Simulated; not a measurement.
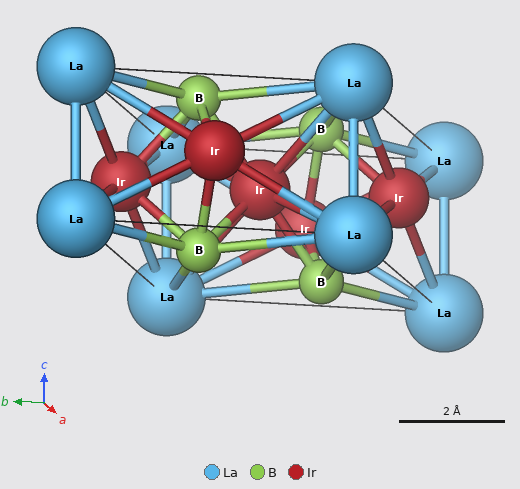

Figure 1. The input geometry (ball-and-stick view of the cell of the calculation, seen at an oblique angle). An atom can appear more than once, as a periodic image.

# Geometry relaxation, with input and output: LaIr$_{3}$B$_{2}$ (part 1 of 2)

LaIr$_{3}$B$_{2}$ (P6/mmm, 6 atoms in the cell), computed with DFT PBEsol + D3(BJ), scalar-relativistic, plane waves, PAW, no spin polarisation.

The structure derives from an entry of the Crystallography Open Database. It belongs to a series of runs on one base structure; here: volume × 0.98.

### Input
```yaml
crystal:
  lattice:
    - [5.4386192064, 0.0, 0.0]
    - [-2.7193096032, 4.7099823942, 0.0]
    - [0.0, 0.0, 3.0564497595]
  atoms:
    - { symbol: La, position: [0.0, 0.0, 0.0] }
    - { symbol: B, position: [0.3333333333, 0.6666666667, 0.0] }
    - { symbol: B, position: [0.6666666667, 0.3333333333, 0.0] }
    - { symbol: Ir, position: [0.5, 0.0, 0.5] }
    - { symbol: Ir, position: [0.5, 0.5, 0.5] }
    - { symbol: Ir, position: [0.0, 0.5, 0.5] }
basis:
  ecutwfc: 420
  ecutrho_ratio: 4
kpoints:
  mp_grid: { grid: [6, 6, 8] }
hamiltonian:
  xc: pbesol
  dispersion: d3bj
scf:
  occupations: { method: gaussian, width: 0.05 }
output:
  forces: true
  stress: true
  eigenvalues: true
relax:
  f_tol: 0.01
  max_steps: 40
  cell: { stress_tol: 0.1, fix: [volume] }
```

Run on 8 threads of Arm Neoverse V2, 24 GiB of memory available, shared host.

Launch command:
```bash
dft run input.yaml --threads 8 --pin off --max-ram 12288MiB --backend cpu --events-out ev --progress --plain --runs-dir out
```

### Output
```
Engine: dft, aarch64-unknown-linux-gnu
Pseudopotentials: kind: paw
Pseudopotential: La, paw, valence charge 11, recommended cutoff 420 eV (normal), La.paw
Pseudopotential: B, paw, valence charge 3, recommended cutoff 420 eV (normal), B.paw
Pseudopotential: Ir, paw, valence charge 17, recommended cutoff 420 eV (normal), Ir.paw
Functional definition: PBEsol
  exchange = pbesol_x
  correlation = pbesol_c
Crystal: 6 atoms, lattice volume = 78.293 Å³
Basis set: ecut = 420 eV, 1529 PW (Γ), exchange–correlation on 80×80×48 points (8 copies of the dense FFT grid, shifted against one another)
Bands: 41, of which v1, the nominal top of the filled ones, is band 34 counted from 1 (33 counted from 0)
Symmetry: 24 space group operations
Space group: P6/mmm (ITA 191), of the structure as read, at distance tolerance 4.3e-5 Å
k-points: 35 of 288
Non-local potential: La, projectors of the file, l = 0: 3, l = 1: 2, l = 2: 2, l = 3: 3
Non-local potential: B, projectors of the file, l = 0: 2, l = 1: 2, l = 2: 1
Non-local potential: Ir, projectors of the file, l = 0: 3, l = 1: 2, l = 2: 2, l = 3: 1
PAW form: soft (Blöchl's): semilocal exchange-correlation on the pseudo side does not see the compensation charge
PAW frozen core: La, regenerated for the run's functional, and the local potential with it (the file was generated under x = pbe(κ = 0.804, μ = 0.2195149727645171), c = pbe(β = 0.06672455060314922))
PAW frozen core: B, regenerated for the run's functional, and the local potential with it (the file was generated under x = pbe(κ = 0.804, μ = 0.2195149727645171), c = pbe(β = 0.06672455060314922))
PAW frozen core: Ir, regenerated for the run's functional, and the local potential with it (the file was generated under x = pbe(κ = 0.804, μ = 0.2195149727645171), c = pbe(β = 0.06672455060314922))
PAW one-centre angular grid: La, 590 points (default); XC on 64 Gauss nodes
PAW one-centre angular grid: B, 110 points (default); XC on 64 Gauss nodes
PAW one-centre angular grid: Ir, 590 points (default); XC on 64 Gauss nodes
Initial density: superposition of atomic densities (neutral atoms: chi_scale 0, normalization atom), corrected by the library's trained network
Initial wavefunctions: pseudopotential atomic-orbital guess
Functional: x = pbesol(κ = 0.804, μ = 0.12345679012345678), c = pbesol(β = 0.046)
SCF iter   1: F=—  HF=-41870.768080 eV  |F-HF|=—  |Δ(HF+E_count)|=         —  Δρ=8.62e-3  dr2=1.09e-1  ethr=1.77e-3  ⟨swp⟩=5.0  Hψ=5088  notcnv=0  defer=3
preconditioner: auto → Kerker (q_TF=auto, 2.665 Å⁻¹)  [metal: Δε(μ)=0.012 eV  Ē_g=8.145 eV  σ=0.050 eV  W_gap=0.13  n_scr=26 (ndim 8)  ℏωp=27.2 eV  f_vac=0.000  D(μ)=3.24/eV (n_scr^D=32)]
SCF iter   2: F=—  HF=-41870.757085 eV  |F-HF|=—  |Δ(HF+E_count)|=   1.10e-2  Δρ=3.34e-3  dr2=1.55e-2  ethr=1.60e-4  ⟨swp⟩=2.2  Hψ=1855  notcnv=0  defer=55
SCF iter   3: F=—  HF=-41870.754865 eV  |F-HF|=—  |Δ(HF+E_count)|=   2.22e-3  Δρ=9.56e-4  dr2=1.10e-3  ethr=2.28e-5  ⟨swp⟩=2.2  Hψ=2199  notcnv=0  defer=55
SCF iter   4: F=—  HF=-41870.754590 eV  |F-HF|=—  |Δ(HF+E_count)|=   2.75e-4  Δρ=2.21e-4  dr2=4.25e-5  ethr=1.62e-6  ⟨swp⟩=2.0  Hψ=2468  notcnv=0  defer=55
SCF iter   5: F=—  HF=-41870.754571 eV  |F-HF|=—  |Δ(HF+E_count)|=   1.83e-5  Δρ=4.40e-5  dr2=1.65e-6  ethr=6.25e-8  ⟨swp⟩=2.0  Hψ=2148  notcnv=0  defer=55
SCF iter   6: F=-41870.754571 eV  HF=-41870.754571 eV  |F-HF|=3.64e-8  |Δ(HF+E_count)|=   2.75e-7  Δρ=9.02e-6  dr2=7.77e-8  ethr=1.47e-10  ⟨swp⟩=9.6  Hψ=7525  notcnv=0
SCF 1 converged in 6 iterations: F = -41870.754571 eV  dr2 = 7.77e-8
  greatest PAW one-centre occupation: 1.000 electrons in one spin orbital (limit 2), on the Ir atom at site 5 (counted from 0), in its partial waves of l = 0
relax step   1: F+E_penalty+E_count = -41870.75457101 eV  Δ(F+E_penalty+E_count) = +0.000e0 eV  max|allowed force component| = 2.220e-16 eV/Å  Δτ_max = 0.0000 Å  P = +5.786 GPa  Ω = 78.293 Å³  fix = [volume]  reactions: volume +5.786 GPa  (6 SCF iters, dr2 threshold 1.00e-7 eV, accepted)
Initial density: handed on by an earlier stage of this run
Initial wavefunctions: those handed on with the density
iter 1 solved again at ethr=1.08e-5 eV; its pass at ethr=3.10e-3 eV (dr2=7.36e-3 eV) is discarded
SCF iter   1: F=—  HF=-41870.756124 eV  |F-HF|=—  |Δ(HF+E_count)|=         —  Δρ=1.98e-3  dr2=7.14e-3  ethr=1.08e-5  ⟨swp⟩=2.0  Hψ=6260  notcnv=0
preconditioner: auto → Kerker (q_TF=auto, 2.665 Å⁻¹)  [metal: Δε(μ)=0.031 eV  Ē_g=8.196 eV  σ=0.050 eV  W_gap=0.32  n_scr=32 (ndim 8)  ℏωp=27.2 eV  f_vac=0.000  D(μ)=3.81/eV (n_scr^D=32)]
SCF iter   2: F=—  HF=-41870.755530 eV  |F-HF|=—  |Δ(HF+E_count)|=   5.94e-4  Δρ=6.00e-4  dr2=8.18e-4  ethr=1.05e-5  ⟨swp⟩=1.0  Hψ=1435  notcnv=0
SCF iter   3: F=—  HF=-41870.755436 eV  |F-HF|=—  |Δ(HF+E_count)|=   9.39e-5  Δρ=1.77e-4  dr2=4.07e-5  ethr=1.20e-6  ⟨swp⟩=1.0  Hψ=1437  notcnv=0
SCF iter   4: F=—  HF=-41870.755417 eV  |F-HF|=—  |Δ(HF+E_count)|=   1.89e-5  Δρ=3.51e-5  dr2=7.14e-7  ethr=5.98e-8  ⟨swp⟩=2.1  Hψ=2259  notcnv=0
iter 5 did not close the SCF: its close was put off for the readings that it lacked (scf_convergence_deferred on its scf_iter line)
SCF iter   5: F=-41870.755417 eV  HF=-41870.755417 eV  |F-HF|=3.88e-8  |Δ(HF+E_count)|=   1.37e-7  Δρ=6.59e-6  dr2=5.49e-8  ethr=1.05e-9  ⟨swp⟩=2.1  Hψ=2414  notcnv=0
SCF iter   6: F=-41870.755417 eV  HF=-41870.755417 eV  |F-HF|=9.68e-10  |Δ(HF+E_count)|=   2.73e-9  Δρ=1.54e-6  dr2=2.31e-9  ethr=8.07e-11  ⟨swp⟩=3.0  Hψ=4832  notcnv=0
SCF 2 converged in 6 iterations: F = -41870.755417 eV  dr2 = 2.31e-9
  greatest PAW one-centre occupation: 1.000 electrons in one spin orbital (limit 2), on the Ir atom at site 4 (counted from 0), in its partial waves of l = 0
relax step   2: F+E_penalty+E_count = -41870.75541677 eV  Δ(F+E_penalty+E_count) = -8.458e-4 eV  max|allowed force component| = 2.051e-16 eV/Å  Δτ_max = 0.0000 Å  P = +5.670 GPa  Ω = 78.293 Å³  energy of the carried Pulay correction = +7.915e-7 eV  fix = [volume]  reactions: volume +5.670 GPa  (6 SCF iters, dr2 threshold 6.00e-7 eV, accepted)
iter 1 solved again at ethr=5.05e-5 eV; its pass at ethr=3.10e-3 eV (dr2=3.44e-2 eV) is discarded
SCF iter   1: F=—  HF=-41870.759451 eV  |F-HF|=—  |Δ(HF+E_count)|=         —  Δρ=4.21e-3  dr2=3.33e-2  ethr=5.05e-5  ⟨swp⟩=2.0  Hψ=6451  notcnv=0
preconditioner: auto → Kerker (q_TF=auto, 2.665 Å⁻¹)  [metal: Δε(μ)=0.022 eV  Ē_g=8.195 eV  σ=0.050 eV  W_gap=0.24  n_scr=32 (ndim 8)  ℏωp=27.2 eV  f_vac=0.000  D(μ)=3.54/eV (n_scr^D=32)]
SCF iter   2: F=—  HF=-41870.756616 eV  |F-HF|=—  |Δ(HF+E_count)|=   2.84e-3  Δρ=1.16e-3  dr2=3.09e-3  ethr=4.90e-5  ⟨swp⟩=1.9  Hψ=1543  notcnv=0
SCF iter   3: F=—  HF=-41870.756292 eV  |F-HF|=—  |Δ(HF+E_count)|=   3.23e-4  Δρ=3.66e-4  dr2=9.40e-5  ethr=4.54e-6  ⟨swp⟩=1.3  Hψ=1450  notcnv=0
SCF iter   4: F=—  HF=-41870.756253 eV  |F-HF|=—  |Δ(HF+E_count)|=   3.94e-5  Δρ=6.21e-5  dr2=6.58e-6  ethr=1.38e-7  ⟨swp⟩=2.1  Hψ=2494  notcnv=0
SCF iter   5: F=—  HF=-41870.756252 eV  |F-HF|=—  |Δ(HF+E_count)|=   6.34e-7  Δρ=2.54e-5  dr2=6.92e-7  ethr=9.68e-9  ⟨swp⟩=2.1  Hψ=1962  notcnv=0
SCF iter   6: F=-41870.756252 eV  HF=-41870.756252 eV  |F-HF|=6.75e-9  |Δ(HF+E_count)|=   5.57e-8  Δρ=4.02e-6  dr2=1.56e-8  ethr=3.75e-10  ⟨swp⟩=6.3  Hψ=5902  notcnv=0
SCF 3 converged in 6 iterations: F = -41870.756252 eV  dr2 = 1.56e-8
relax step   3: F+E_penalty+E_count = -41870.75625206 eV  Δ(F+E_penalty+E_count) = -8.353e-4 eV  max|allowed force component| = 2.082e-16 eV/Å  Δτ_max = 0.0000 Å  P = +5.469 GPa  Ω = 78.293 Å³  energy of the carried Pulay correction = +2.199e-6 eV  fix = [volume]  reactions: volume +5.469 GPa  (6 SCF iters, dr2 threshold 2.55e-7 eV, accepted)
iter 1 solved again at ethr=4.27e-5 eV; its pass at ethr=3.10e-3 eV (dr2=2.90e-2 eV) is discarded
SCF iter   1: F=—  HF=-41870.759871 eV  |F-HF|=—  |Δ(HF+E_count)|=         —  Δρ=3.90e-3  dr2=2.87e-2  ethr=4.27e-5  ⟨swp⟩=1.2  Hψ=6971  notcnv=0
preconditioner: auto → Resta (q_TF=auto, 2.665 Å⁻¹)  ε∞=12.0  [insulator: Δε(μ)=0.072 eV  Ē_g=8.204 eV  σ=0.050 eV  W_gap=0.63  n_scr=32 (ndim 8)  ℏωp=27.2 eV  f_vac=0.000  D(μ)=2.94/eV (n_scr^D=26)  ε∞_Penn≈12.0]
SCF iter   2: F=—  HF=-41870.756938 eV  |F-HF|=—  |Δ(HF+E_count)|=   2.93e-3  Δρ=9.02e-4  dr2=1.33e-3  ethr=4.22e-5  ⟨swp⟩=2.0  Hψ=1559  notcnv=0
preconditioner: auto → Kerker (q_TF=auto, 2.665 Å⁻¹)  [metal: Δε(μ)=0.022 eV  Ē_g=8.220 eV  σ=0.050 eV  W_gap=0.24  n_scr=32 (ndim 8)  ℏωp=27.2 eV  f_vac=0.000  D(μ)=4.01/eV (n_scr^D=32)]
SCF iter   3: F=—  HF=-41870.756727 eV  |F-HF|=—  |Δ(HF+E_count)|=   2.11e-4  Δρ=3.01e-4  dr2=7.55e-5  ethr=1.96e-6  ⟨swp⟩=1.8  Hψ=1553  notcnv=0
SCF iter   4: F=—  HF=-41870.756708 eV  |F-HF|=—  |Δ(HF+E_count)|=   1.84e-5  Δρ=7.70e-5  dr2=4.41e-6  ethr=1.11e-7  ⟨swp⟩=2.1  Hψ=2262  notcnv=0
SCF iter   5: F=—  HF=-41870.756697 eV  |F-HF|=—  |Δ(HF+E_count)|=   1.13e-5  Δρ=1.95e-5  dr2=3.83e-7  ethr=6.49e-9  ⟨swp⟩=2.2  Hψ=2520  notcnv=0
SCF iter   6: F=-41870.756697 eV  HF=-41870.756697 eV  |F-HF|=1.55e-8  |Δ(HF+E_count)|=   5.28e-8  Δρ=5.65e-6  dr2=3.02e-8  ethr=8.82e-11  ⟨swp⟩=6.6  Hψ=6357  notcnv=0
SCF 4 converged in 6 iterations: F = -41870.756697 eV  dr2 = 3.02e-8
relax step   4: F+E_penalty+E_count = -41870.75669708 eV  Δ(F+E_penalty+E_count) = -4.450e-4 eV  max|allowed force component| = 3.778e-16 eV/Å  Δτ_max = 0.0000 Å  P = +5.289 GPa  Ω = 78.293 Å³  energy of the carried Pulay correction = +3.528e-6 eV  fix = [volume]  reactions: volume +5.289 GPa  (6 SCF iters, dr2 threshold 6.00e-8 eV, accepted)
Basis set: ecut = 420 eV, 1527 PW (Γ), exchange–correlation on 80×80×48 points (8 copies of the dense FFT grid, shifted against one another)
iter 1 solved again at ethr=8.53e-5 eV; its pass at ethr=3.10e-3 eV (dr2=5.80e-2 eV) is discarded
SCF iter   1: F=—  HF=-41870.765356 eV  |F-HF|=—  |Δ(HF+E_count)|=         —  Δρ=5.81e-3  dr2=5.78e-2  ethr=8.53e-5  ⟨swp⟩=1.2  Hψ=7569  notcnv=0
preconditioner: auto → Kerker (q_TF=auto, 2.665 Å⁻¹)  [metal: Δε(μ)=0.014 eV  Ē_g=8.204 eV  σ=0.050 eV  W_gap=0.15  n_scr=32 (ndim 8)  ℏωp=27.2 eV  f_vac=0.000  D(μ)=3.99/eV (n_scr^D=32)]
SCF iter   2: F=—  HF=-41870.759407 eV  |F-HF|=—  |Δ(HF+E_count)|=   5.95e-3  Δρ=2.28e-3  dr2=9.38e-3  ethr=8.50e-5  ⟨swp⟩=2.3  Hψ=1813  notcnv=0
SCF iter   3: F=—  HF=-41870.758070 eV  |F-HF|=—  |Δ(HF+E_count)|=   1.34e-3  Δρ=4.06e-4  dr2=1.46e-4  ethr=1.38e-5  ⟨swp⟩=1.9  Hψ=2110  notcnv=0
SCF iter   4: F=—  HF=-41870.758028 eV  |F-HF|=—  |Δ(HF+E_count)|=   4.20e-5  Δρ=8.81e-5  dr2=4.73e-6  ethr=2.14e-7  ⟨swp⟩=2.3  Hψ=2563  notcnv=0
SCF iter   5: F=—  HF=-41870.758039 eV  |F-HF|=—  |Δ(HF+E_count)|=   1.11e-5  Δρ=1.61e-5  dr2=1.47e-7  ethr=6.96e-9  ⟨swp⟩=2.1  Hψ=2358  notcnv=0
SCF iter   6: F=-41870.758039 eV  HF=-41870.758039 eV  |F-HF|=5.85e-9  |Δ(HF+E_count)|=   3.81e-9  Δρ=4.00e-6  dr2=1.35e-8  ethr=4.00e-11  ⟨swp⟩=7.4  Hψ=6741  notcnv=0
SCF 5 converged in 6 iterations: F = -41870.758039 eV  dr2 = 1.35e-8
relax step   5: F+E_penalty+E_count = -41870.75803890 eV  Δ(F+E_penalty+E_count) = -1.342e-3 eV  max|allowed force component| = 1.002e-16 eV/Å  Δτ_max = 0.0000 Å  P = +4.992 GPa  Ω = 78.293 Å³  energy of the carried Pulay correction = +6.280e-6 eV  fix = [volume]  reactions: volume +4.992 GPa  (6 SCF iters, dr2 threshold 2.72e-8 eV, accepted)
Basis set: ecut = 420 eV, 1533 PW (Γ), exchange–correlation on 80×80×48 points (8 copies of the dense FFT grid, shifted against one another)
iter 1 solved again at ethr=2.40e-4 eV; its pass at ethr=3.10e-3 eV (dr2=1.63e-1 eV) is discarded
SCF iter   1: F=—  HF=-41870.819073 eV  |F-HF|=—  |Δ(HF+E_count)|=         —  Δρ=1.06e-2  dr2=1.63e-1  ethr=2.40e-4  ⟨swp⟩=2.0  Hψ=8648  notcnv=0
preconditioner: auto → Kerker (q_TF=auto, 2.665 Å⁻¹)  [metal: Δε(μ)=0.031 eV  Ē_g=8.186 eV  σ=0.050 eV  W_gap=0.32  n_scr=32 (ndim 8)  ℏωp=27.2 eV  f_vac=0.000  D(μ)=1.05/eV (n_scr^D=6)]
SCF iter   2: F=—  HF=-41870.794983 eV  |F-HF|=—  |Δ(HF+E_count)|=   2.41e-2  Δρ=5.14e-3  dr2=2.97e-2  ethr=2.40e-4  ⟨swp⟩=3.4  Hψ=2181  notcnv=0
preconditioner: auto → Resta (q_TF=auto, 2.665 Å⁻¹)  ε∞=11.9  [insulator: Δε(μ)=0.105 eV  Ē_g=8.242 eV  σ=0.050 eV  W_gap=0.69  n_scr=32 (ndim 8)  ℏωp=27.2 eV  f_vac=0.000  D(μ)=0.54/eV (n_scr^D=0)  ε∞_Penn≈11.9]
SCF iter   3: F=—  HF=-41870.788326 eV  |F-HF|=—  |Δ(HF+E_count)|=   6.66e-3  Δρ=1.65e-3  dr2=2.53e-3  ethr=4.37e-5  ⟨swp⟩=2.4  Hψ=2553  notcnv=0  defer=5
SCF iter   4: F=—  HF=-41870.787487 eV  |F-HF|=—  |Δ(HF+E_count)|=   8.38e-4  Δρ=2.81e-4  dr2=5.96e-5  ethr=3.73e-6  ⟨swp⟩=2.2  Hψ=2743  notcnv=0  defer=6
SCF iter   5: F=—  HF=-41870.787476 eV  |F-HF|=—  |Δ(HF+E_count)|=   1.12e-5  Δρ=5.35e-5  dr2=2.40e-6  ethr=8.76e-8  ⟨swp⟩=2.0  Hψ=2583  notcnv=0  defer=6
SCF iter   6: F=-41870.787476 eV  HF=-41870.787476 eV  |F-HF|=4.94e-8  |Δ(HF+E_count)|=   4.77e-7  Δρ=1.23e-5  dr2=9.46e-8  ethr=2.96e-10  ⟨swp⟩=9.1  Hψ=7851  notcnv=0
SCF 6 converged in 6 iterations: F = -41870.787476 eV  dr2 = 9.46e-8
relax step   6: F+E_penalty+E_count = -41870.78747574 eV  Δ(F+E_penalty+E_count) = -2.944e-2 eV  max|allowed force component| = 2.282e-16 eV/Å  Δτ_max = 0.0000 Å  P = +4.426 GPa  Ω = 78.293 Å³  energy of the carried Pulay correction = +1.374e-5 eV  fix = [volume]  reactions: volume +4.426 GPa  (6 SCF iters, dr2 threshold 2.01e-7 eV, accepted)
Basis set: ecut = 420 eV, 1557 PW (Γ), exchange–correlation on 80×80×48 points (8 copies of the dense FFT grid, shifted against one another)
iter 1 solved again at ethr=7.14e-6 eV; its pass at ethr=3.10e-3 eV (dr2=4.85e-3 eV) is discarded
SCF iter   1: F=—  HF=-41870.772594 eV  |F-HF|=—  |Δ(HF+E_count)|=         —  Δρ=2.35e-3  dr2=5.02e-3  ethr=7.14e-6  ⟨swp⟩=2.3  Hψ=8757  notcnv=0
preconditioner: auto → Resta (q_TF=auto, 2.665 Å⁻¹)  ε∞=11.9  [insulator: Δε(μ)=0.126 eV  Ē_g=8.246 eV  σ=0.050 eV  W_gap=0.81  n_scr=32 (ndim 8)  ℏωp=27.2 eV  f_vac=0.000  D(μ)=0.63/eV (n_scr^D=0)  ε∞_Penn≈11.9]
SCF iter   2: F=—  HF=-41870.771524 eV  |F-HF|=—  |Δ(HF+E_count)|=   1.07e-3  Δρ=1.23e-3  dr2=1.29e-3  ethr=7.14e-6  ⟨swp⟩=1.7  Hψ=1596  notcnv=0
SCF iter   3: F=—  HF=-41870.771121 eV  |F-HF|=—  |Δ(HF+E_count)|=   4.03e-4  Δρ=1.95e-4  dr2=2.53e-5  ethr=1.89e-6  ⟨swp⟩=2.0  Hψ=2489  notcnv=0
SCF iter   4: F=—  HF=-41870.771125 eV  |F-HF|=—  |Δ(HF+E_count)|=   4.13e-6  Δρ=3.83e-5  dr2=8.04e-7  ethr=3.72e-8  ⟨swp⟩=2.1  Hψ=2495  notcnv=0
SCF iter   5: F=—  HF=-41870.771119 eV  |F-HF|=—  |Δ(HF+E_count)|=   6.26e-6  Δρ=5.67e-6  dr2=1.42e-8  ethr=1.18e-9  ⟨swp⟩=2.1  Hψ=2537  notcnv=0
SCF iter   6: F=—  HF=-41870.771119 eV  |F-HF|=—  |Δ(HF+E_count)|=   3.98e-9  Δρ=1.17e-6  dr2=8.85e-10  ethr=2.09e-11  ⟨swp⟩=2.3  Hψ=2424  notcnv=0
SCF iter   7: F=-41870.771119 eV  HF=-41870.771119 eV  |F-HF|=1.46e-11  |Δ(HF+E_count)|=  6.55e-11  Δρ=1.87e-7  dr2=2.16e-11  ethr=1.00e-12  ⟨swp⟩=6.2  Hψ=6579  notcnv=0
SCF 7 converged in 7 iterations: F = -41870.771119 eV  dr2 = 2.16e-11
  greatest PAW one-centre occupation: 1.000 electrons in one spin orbital (limit 2), on the Ir atom at site 3 (counted from 0), in its partial waves of l = 0
relax step   7: F+E_penalty+E_count = -41870.77111880 eV  Δ(F+E_penalty+E_count) = +1.636e-2 eV  max|allowed force component| = 8.943e-17 eV/Å  Δτ_max = 0.0000 Å  P = +4.552 GPa  Ω = 78.293 Å³  energy of the carried Pulay correction = +1.675e-5 eV  fix = [volume]  (7 SCF iters, rejected (line search))
iter 1 solved again at ethr=5.64e-6 eV; its pass at ethr=3.10e-3 eV (dr2=3.83e-3 eV) is discarded
SCF iter   1: F=—  HF=-41870.788799 eV  |F-HF|=—  |Δ(HF+E_count)|=         —  Δρ=2.22e-3  dr2=4.02e-3  ethr=5.64e-6  ⟨swp⟩=2.3  Hψ=8698  notcnv=0
preconditioner: auto → Resta (q_TF=auto, 2.665 Å⁻¹)  ε∞=11.8  [insulator: Δε(μ)=0.057 eV  Ē_g=8.278 eV  σ=0.050 eV  W_gap=0.54  n_scr=32 (ndim 8)  ℏωp=27.2 eV  f_vac=0.000  D(μ)=0.67/eV (n_scr^D=0)  ε∞_Penn≈11.8]
SCF iter   2: F=—  HF=-41870.787895 eV  |F-HF|=—  |Δ(HF+E_count)|=   9.05e-4  Δρ=1.20e-3  dr2=1.19e-3  ethr=5.64e-6  ⟨swp⟩=1.5  Hψ=1571  notcnv=0
SCF iter   3: F=—  HF=-41870.787486 eV  |F-HF|=—  |Δ(HF+E_count)|=   4.08e-4  Δρ=2.03e-4  dr2=2.83e-5  ethr=1.76e-6  ⟨swp⟩=2.0  Hψ=2482  notcnv=0
SCF iter   4: F=—  HF=-41870.787487 eV  |F-HF|=—  |Δ(HF+E_count)|=   1.07e-6  Δρ=4.14e-5  dr2=9.56e-7  ethr=4.16e-8  ⟨swp⟩=2.1  Hψ=2437  notcnv=0
SCF iter   5: F=—  HF=-41870.787483 eV  |F-HF|=—  |Δ(HF+E_count)|=   4.18e-6  Δρ=6.05e-6  dr2=1.62e-8  ethr=1.41e-9  ⟨swp⟩=2.1  Hψ=2583  notcnv=0
SCF iter   6: F=—  HF=-41870.787483 eV  |F-HF|=—  |Δ(HF+E_count)|=   3.77e-9  Δρ=1.25e-6  dr2=1.00e-9  ethr=2.38e-11  ⟨swp⟩=2.3  Hψ=2606  notcnv=0
SCF iter   7: F=-41870.787483 eV  HF=-41870.787483 eV  |F-HF|=1.46e-11  |Δ(HF+E_count)|=  1.75e-10  Δρ=2.31e-7  dr2=3.19e-11  ethr=1.00e-12  ⟨swp⟩=6.3  Hψ=6507  notcnv=0
SCF 8 converged in 7 iterations: F = -41870.787483 eV  dr2 = 3.19e-11
```

Run time: the run behind this (6 atoms in its input) took 10 s on 8 threads of Arm Neoverse V2. The machine was shared, so the time is rough. The program was a development build.
